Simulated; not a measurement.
# SiP (quartet): wave-function methods side by side at distance Si1–P2 = 2.563 Å, 6-31G, part 2 of 2

Gaussian basis; 6-31G, core rule «outside noble gas», up to 10 orbitals frozen. Earlier steps stand in the parts before.

### 11 CCSDTQ on UHF

Contents of in.yaml:

```yaml
crystal:
  periodic: [false, false, false]
  atoms:
    - {symbol: Si, position_ang: [0.000000, 0.000000, 0.000000]}
    - {symbol: P, position_ang: [0.000000, 0.000000, 2.563000]}
basis:
  gaussian: {orbitals: 6-31G}
magnetization: {spin_polarized: true, initial_magnetization: 3}
correlation: {method: ccsdtq, electrons: outside_noble_gas}
```

On the command line:

```
> dft run in.yaml --threads 1 --pin off --events-out ev --progress --plain --max-ram 2393MiB
```

The program printed, cut to the lines that bear on the results:

```text
Functional definition: HF
  name "HF"
  cite "Fock, Z. Phys. 61, 126 (1930) doi:10.1007/BF01340294"
  parent pbe
[...]
498 factors; integrals over basis functions are off by at most 4.7e-8 eV
[...]
mean field -17129.78830303 eV, -629.5081091487 hartree, gradient 2.5e-6 eV, S^2 3.812596; 23 other end points of the search recorded, 0 dependent functions left out
determinant -17129.78830303 eV, -629.5081091487 hartree, with singles and doubles -17131.72509225 eV, -629.5792848400 hartree
determinant -17129.28015799 eV, -629.4894351630 hartree, with singles and doubles -17131.27017793 eV, -629.5625670469 hartree
determinant -17128.98375021 eV, -629.4785423781 hartree, with singles and doubles -17131.24718759 eV, -629.5617221674 hartree
determinant -17128.81114447 eV, -629.4721992342 hartree, with singles and doubles -17131.25977886 eV, -629.5621848883 hartree
[...]
determinant -17129.78830303 eV, -629.5081091487 hartree, with singles and doubles -17131.72760837 eV, -629.5793773054 hartree
determinant -17129.28015799 eV, -629.4894351630 hartree, with singles and doubles -17131.44212350 eV, -629.5688859300 hartree
determinant -17128.98375021 eV, -629.4785423781 hartree, with singles and doubles -17131.42948388 eV, -629.5684214328 hartree
determinant -17128.81114447 eV, -629.4721992342 hartree, with singles and doubles -17131.32638432 eV, -629.5646325939 hartree
10 core orbitals not correlated: weight in the atoms' cores, before any rotation towards them, 1.000 or more for the frozen orbitals, at most 0.000 for the correlated occupied ones
reference -17129.78830303 eV, -629.5081091487 hartree; 6, 3 occupied and 10, 13 virtual orbitals, 498 factors
second order -1.33750491 eV of doubles, -0.00000000 eV of singles
cycle   1  -1.67078473 eV  change   -3.3e-1 eV  update   7.6e-2
[...]
cycle  23  -2.00847927 eV  change    1.4e-7 eV  update   8.0e-7
Total energy: -17131.79678229 eV, -629.5819194003 hartree
```

Wall time 26 s (1 thread of Arm Neoverse V2, shared host).

From the report: ⟨S²⟩ of the determinant 3.813 (pure quartet: 3.75); correlation -2.0085 eV; T1 0.033; largest double amplitude 0.14.

### 12 CASSCF and MRCISD+Q, 5 electrons in 5 orbitals

Contents of in.yaml:

```yaml
crystal:
  periodic: [false, false, false]
  atoms:
    - {symbol: Si, position_ang: [0.000000, 0.000000, 0.000000]}
    - {symbol: P, position_ang: [0.000000, 0.000000, 2.563000]}
basis:
  gaussian: {orbitals: 6-31G}
magnetization: {spin_polarized: false, initial_magnetization: 3}
correlation: {method: fic_mrcisd_q, electrons: outside_noble_gas, active_space: {window: {electrons: 5, orbitals: 5}}}
```

The command is unchanged.

The program printed, cut to the lines that bear on the results:

```text
Functional definition: HF
  name "HF"
  cite "Fock, Z. Phys. 61, 126 (1930) doi:10.1007/BF01340294"
  parent pbe
[...]
280 factors; integrals over basis functions are off by at most 1.8e-4 eV
[...]
mean field -17129.71284433 eV, -629.5053360928 hartree, gradient 5.0e-6 eV, S^2 3.750000; 12 other end points of the search recorded, 0 dependent functions left out
reference -17129.71284433 eV, -629.5053360928 hartree; 16, 13 occupied and 10, 13 virtual orbitals, 280 factors
state -17130.28780649 eV, -629.5264655623 hartree
contracted CI cycle   1: correlation 0.00000000 eV, 0.0000000000 hartree, residual 6.54e0 eV
contracted CI cycle   2: correlation -1.33438193 eV, -0.0490376315 hartree, residual 1.39e0 eV
contracted CI cycle   3: correlation -1.40963683 eV, -0.0518031979 hartree, residual 4.09e-1 eV
[...]
contracted CI cycle   3: correlation -1.56607952 eV, -0.0575523607 hartree, residual 5.98e-1 eV
contracted CI cycle   4: correlation -1.58353863 eV, -0.0581939712 hartree, residual 2.39e-1 eV
contracted CI cycle   5: correlation -1.58626092 eV, -0.0582940135 hartree, residual 9.54e-2 eV
contracted CI cycle   6: correlation -1.58664550 eV, -0.0583081467 hartree, residual 3.95e-2 eV
contracted CI cycle   7: correlation -1.58671217 eV, -0.0583105969 hartree, residual 1.76e-2 eV
contracted CI cycle   8: correlation -1.58672577 eV, -0.0583110965 hartree, residual 6.97e-3 eV
contracted CI cycle   9: correlation -1.58672771 eV, -0.0583111677 hartree, residual 2.35e-3 eV
contracted CI cycle  10: correlation -1.58672792 eV, -0.0583111756 hartree, residual 8.76e-4 eV
state -17130.06833612 eV, -629.5184001749 hartree; corrected -17131.77187495 eV, -629.5810040723 hartree
state -17130.28780649 eV, -629.5264655623 hartree; corrected -17131.79359727 eV, -629.5818023528 hartree
Total energy: -17131.79359727 eV, -629.5818023528 hartree
```

Run time: 1.5 s. Hardware: 1 thread of Arm Neoverse V2, shared host.

From the report: 9 determinants; active occupations 1.91, 1.01, 1.00, 0.99, 0.09.

### 13 CASSCF and NEVPT2, 5 electrons in 5 orbitals

in.yaml, as its differences from that of step 12:

```diff
@@ -8,2 +8,2 @@
 magnetization: {spin_polarized: false, initial_magnetization: 3}
-correlation: {method: fic_mrcisd_q, electrons: outside_noble_gas, active_space: {window: {electrons: 5, orbitals: 5}}}
+correlation: {method: sc_nevpt2, electrons: outside_noble_gas, active_space: {window: {electrons: 5, orbitals: 5}}}
```

The command is unchanged.

The program printed, cut to the lines that bear on the results:

```text
Functional definition: HF
  name "HF"
  cite "Fock, Z. Phys. 61, 126 (1930) doi:10.1007/BF01340294"
  parent pbe
[...]
280 factors; integrals over basis functions are off by at most 1.8e-4 eV
[...]
mean field -17129.71284433 eV, -629.5053360928 hartree, gradient 5.0e-6 eV, S^2 3.750000; 12 other end points of the search recorded, 0 dependent functions left out
reference -17129.71284433 eV, -629.5053360928 hartree; 16, 13 occupied and 10, 13 virtual orbitals, 280 factors
state -17130.28780649 eV, -629.5264655623 hartree
state -17130.28780649 eV, -629.5264655623 hartree; corrected -17131.29964268 eV, -629.5636498565 hartree
state -17130.06833612 eV, -629.5184001749 hartree
state -17130.06833612 eV, -629.5184001749 hartree; corrected -17131.23399471 eV, -629.5612373381 hartree
state -17130.28780649 eV, -629.5264655623 hartree; corrected -17131.29964268 eV, -629.5636498565 hartree
Total energy: -17131.29964268 eV, -629.5636498565 hartree
```

It took 0.9 s on 1 thread of Arm Neoverse V2, shared host.

From the report: 9 determinants; active occupations 1.91, 1.01, 1.00, 0.99, 0.09.

### 14 CASSCF and MRCISD+Q, 9 electrons in 8 orbitals

Contents of in.yaml:

```yaml
crystal:
  periodic: [false, false, false]
  atoms:
    - {symbol: Si, position_ang: [0.000000, 0.000000, 0.000000]}
    - {symbol: P, position_ang: [0.000000, 0.000000, 2.563000]}
basis:
  gaussian: {orbitals: 6-31G}
magnetization: {spin_polarized: false, initial_magnetization: 3}
correlation: {method: fic_mrcisd_q, electrons: outside_noble_gas, active_space: {window: {electrons: 9, orbitals: 8}, shells: [{species: P, l: s, shell: 3}, {species: P, l: p, shell: 3}, {species: Si, l: s, shell: 3}, {species: Si, l: p, shell: 3}]}}
```

Launched as before.

The program printed, cut to the lines that bear on the results:

```text
Functional definition: HF
  name "HF"
  cite "Fock, Z. Phys. 61, 126 (1930) doi:10.1007/BF01340294"
  parent pbe
[...]
498 factors; integrals over basis functions are off by at most 4.7e-8 eV
[...]
mean field -17129.71295948 eV, -629.5053403246 hartree, gradient 5.0e-6 eV, S^2 3.750000; 12 other end points of the search recorded, 0 dependent functions left out
reference -17129.71295948 eV, -629.5053403246 hartree; 16, 13 occupied and 10, 13 virtual orbitals, 498 factors
state -17130.84331382 eV, -629.5468800804 hartree
contracted CI cycle   1: correlation 0.00000000 eV, 0.0000000000 hartree, residual 5.67e0 eV
contracted CI cycle   2: correlation -0.88595273 eV, -0.0325581622 hartree, residual 1.12e0 eV
contracted CI cycle   3: correlation -0.92124471 eV, -0.0338551188 hartree, residual 2.19e-1 eV
contracted CI cycle   4: correlation -0.92276779 eV, -0.0339110910 hartree, residual 4.76e-2 eV
contracted CI cycle   5: correlation -0.92283337 eV, -0.0339135009 hartree, residual 1.11e-2 eV
contracted CI cycle   6: correlation -0.92283666 eV, -0.0339136218 hartree, residual 2.31e-3 eV
contracted CI cycle   7: correlation -0.92283680 eV, -0.0339136270 hartree, residual 4.98e-4 eV
state -17130.84331382 eV, -629.5468800804 hartree; corrected -17131.79285883 eV, -629.5817752159 hartree
Total energy: -17131.79285883 eV, -629.5817752159 hartree
Checks for a lower state left out: starts, orbital_swaps
```

Wall time 2.1 s (1 thread of Arm Neoverse V2, shared host).

From the report: 392 determinants; active occupations 2.00, 1.96, 1.91, 1.01, 0.99, 0.99, 0.09, 0.05.

### 15 CASSCF and NEVPT2, 9 electrons in 8 orbitals

Contents of in.yaml:

```yaml
crystal:
  periodic: [false, false, false]
  atoms:
    - {symbol: Si, position_ang: [0.000000, 0.000000, 0.000000]}
    - {symbol: P, position_ang: [0.000000, 0.000000, 2.563000]}
basis:
  gaussian: {orbitals: 6-31G}
magnetization: {spin_polarized: false, initial_magnetization: 3}
correlation: {method: sc_nevpt2, electrons: outside_noble_gas, active_space: {window: {electrons: 9, orbitals: 8}, shells: [{species: P, l: s, shell: 3}, {species: P, l: p, shell: 3}, {species: Si, l: s, shell: 3}, {species: Si, l: p, shell: 3}]}}
```

Same command.

The program printed, cut to the lines that bear on the results:

```text
Functional definition: HF
  name "HF"
  cite "Fock, Z. Phys. 61, 126 (1930) doi:10.1007/BF01340294"
  parent pbe
[...]
498 factors; integrals over basis functions are off by at most 4.7e-8 eV
[...]
mean field -17129.71295948 eV, -629.5053403246 hartree, gradient 5.0e-6 eV, S^2 3.750000; 12 other end points of the search recorded, 0 dependent functions left out
reference -17129.71295948 eV, -629.5053403246 hartree; 16, 13 occupied and 10, 13 virtual orbitals, 498 factors
state -17130.84331382 eV, -629.5468800804 hartree
state -17130.84331382 eV, -629.5468800804 hartree; corrected -17131.51043833 eV, -629.5713964540 hartree
Total energy: -17131.51043833 eV, -629.5713964540 hartree
Checks for a lower state left out: starts, orbital_swaps
```

Run time: 1.5 s. Hardware: 1 thread of Arm Neoverse V2, shared host.

From the report: 392 determinants; active occupations 2.00, 1.96, 1.91, 1.01, 0.99, 0.99, 0.09, 0.05.

### 16 Full CI

Contents of in.yaml:

```yaml
crystal:
  periodic: [false, false, false]
  atoms:
    - {symbol: Si, position_ang: [0.000000, 0.000000, 0.000000]}
    - {symbol: P, position_ang: [0.000000, 0.000000, 2.563000]}
basis:
  gaussian: {orbitals: 6-31G}
magnetization: {spin_polarized: false, initial_magnetization: 3}
correlation: {method: fci, electrons: outside_noble_gas}
```

Launched as before.

The program printed, cut to the lines that bear on the results:

```text
Functional definition: HF
  name "HF"
  cite "Fock, Z. Phys. 61, 126 (1930) doi:10.1007/BF01340294"
  parent pbe
[...]
498 factors; integrals over basis functions are off by at most 4.7e-8 eV
[...]
mean field -17129.71295948 eV, -629.5053403246 hartree, gradient 5.0e-6 eV, S^2 3.750000; 12 other end points of the search recorded, 0 dependent functions left out
[...]
determinant -17129.71295948 eV, -629.5053403246 hartree, with singles and doubles -17131.72413877 eV, -629.5792498001 hartree
determinant -17128.73926807 eV, -629.4695578250 hartree, with singles and doubles -17131.24327021 eV, -629.5615782065 hartree
determinant -17129.71295948 eV, -629.5053403246 hartree, with singles and doubles -17131.72609536 eV, -629.5793217034 hartree
determinant -17128.73926807 eV, -629.4695578250 hartree, with singles and doubles -17131.30808562 eV, -629.5639601288 hartree
10 core orbitals not correlated: weight in the atoms' cores, before any rotation towards them, 1.000 or more for the frozen orbitals, at most 0.000 for the correlated occupied ones
reference -17129.71295948 eV, -629.5053403246 hartree; 6, 3 occupied and 10, 13 virtual orbitals, 498 factors
state -17131.79682344 eV, -629.5819209124 hartree
Total energy: -17131.79682344 eV, -629.5819209124 hartree
```

It took 22 s on 1 thread of Arm Neoverse V2, shared host; peak memory 0.26 GiB.

From the report: 1,121,120 determinants, symmetry B2.

### 17 How many determinants matter

Natural occupations of the FCI state about the gap (report; correlated orbitals 1 to 10): 1.982, 1.950, 1.900, 1.005, 0.988, 0.988, 0.093, 0.049, 0.010, 0.007. The count of effectively unpaired electrons, Σ n²(2 − n)², is 3.09; a single determinant of this spin has 3.

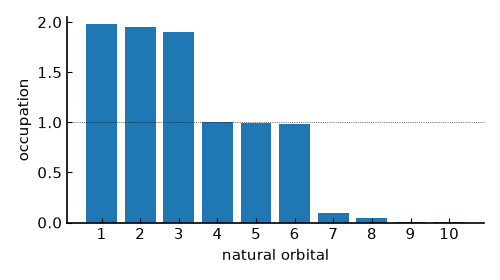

Natural occupations of the FCI state.

### 18 Misses and costs

The yardstick is full CI for this spin, exact in this basis with these frozen cores. Rows without a time come out of other runs: HF, MP2 and CCSD of CCSD(T), CCSDT of CCSDT(Q), CASSCF and MRCISD of the multireference runs. The times of RCCSD(T), UCCSD(T) include forces.

Differences are taken before rounding.

```tsv
method	energy from the lowest ROHF (meV)	from FCI (meV)	time
ROHF	0.0	+2084.0	
UHF	-75.3	+2008.6	
RMP2	-1427.4	+656.5	
UMP2	-1412.8	+671.2	
CISD	-1934.1	+149.9	0.88 s
RCCSD	-2013.1	+70.9	
UCCSD	-2014.7	+69.3	
RCCSD(T)	-2058.4	+25.6	1.8 s
UCCSD(T)	-2058.2	+25.8	2.3 s
BCCD(T)	-2055.5	+28.5	1.6 s
RCCSDT	-2079.3	+4.7	
UCCSDT	-2079.7	+4.3	
CISDTQ	-2080.9	+3.1	7.5 s
RCCSDT(Q)	-2082.7	+1.2	4.1 s
UCCSDT(Q)	-2083.3	+0.7	5.5 s
RCCSDTQ	-2083.7	+0.3	24 s
UCCSDTQ	-2083.9	0.0	26 s
CASSCF pair	-575.0	+1509.0	
NEVPT2 pair	-1586.8	+497.2	0.9 s
MRCISD pair	-1993.2	+90.8	
MRCISD+Q pair	-2080.8	+3.2	1.5 s
CASSCF valence	-1130.5	+953.5	
NEVPT2 valence	-1797.6	+286.4	1.5 s
MRCISD valence	-2053.3	+30.7	
MRCISD+Q valence	-2080.0	+4.0	2.1 s
FCI	-2084.0	0	22 s
```

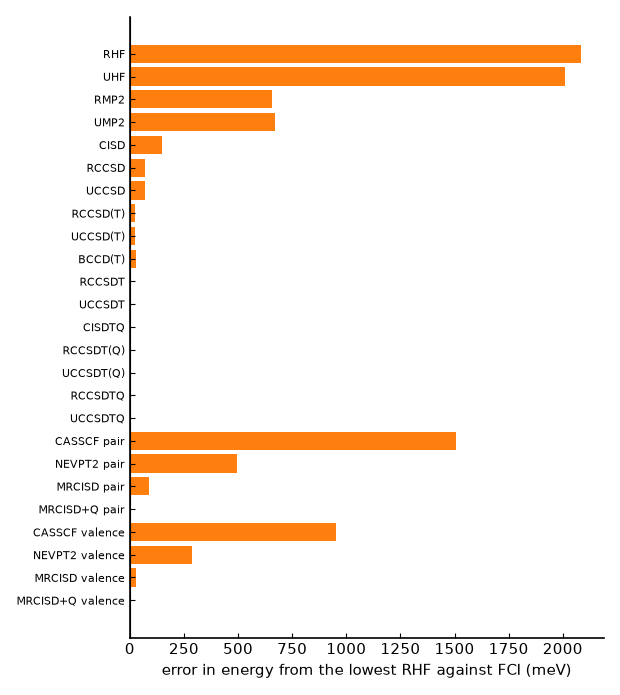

How far each level lands from FCI.

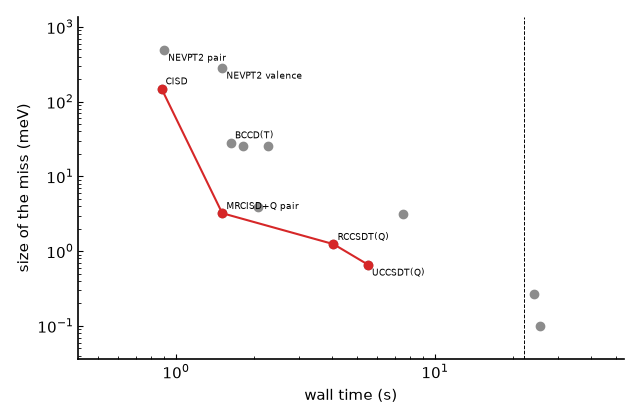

Miss against cost. Red marks the levels that no quicker level drawn beats (of those quicker than the yardstick), and the dashed line is the time of FCI. Only those levels and the largest misses are named. Misses under 0.1 meV are drawn at that value. Times are from a shared host.

### 19 Outcome

What follows sums up all 2 parts.

| quantity | value |
| --- | --- |
| FCI from the ROHF energy | -2.0840 eV |
| RMP2 from FCI | +656.5 meV |
| UMP2 from FCI | +671.2 meV |
| RCCSD from FCI | +70.9 meV |
| RCCSD(T) from FCI | +25.6 meV |
| UCCSD(T) from FCI | +25.8 meV |
| RCCSDT(Q) from FCI | +1.2 meV |
| UCCSDT(Q) from FCI | +0.7 meV |
| NEVPT2 pair from FCI | +497.2 meV |
| MRCISD+Q pair from FCI | +3.2 meV |
| NEVPT2 valence from FCI | +286.4 meV |
| levels within 1 kcal/mol (43 meV) | RCCSD(T), UCCSD(T), BCCD(T), RCCSDT, UCCSDT, CISDTQ, RCCSDT(Q), UCCSDT(Q), RCCSDTQ, UCCSDTQ, MRCISD+Q pair, MRCISD valence, MRCISD+Q valence |
| T1 diagnostic | 0.028 |
| effectively unpaired electrons | 3.09 |

In words: RCCSD(T) misses by +25.6 meV, 1.2 % of the correlation energy. One determinant dominates. Of the multireference levels listed MRCISD+Q pair comes nearest in total energy (+3.2 meV), which doesn't show that its space is the better one. These misses are within one basis, not against nature; the frozen cores of restricted and unrestricted runs differ, which can shift their rows.

Levels on UHF freeze UHF's core orbitals, full CI those of ROHF, so the U rows can settle a little off it for that reason alone.

With open shells the CI space here admits some triples and quadruples, so it is larger than plain CISD.

For cost: UCCSDT(Q) gets within 0.7 meV in 5.5 s, where FCI took 22 s; the quickest level in the cost chart, CISD, takes 0.88 s and misses by 149.9 meV.
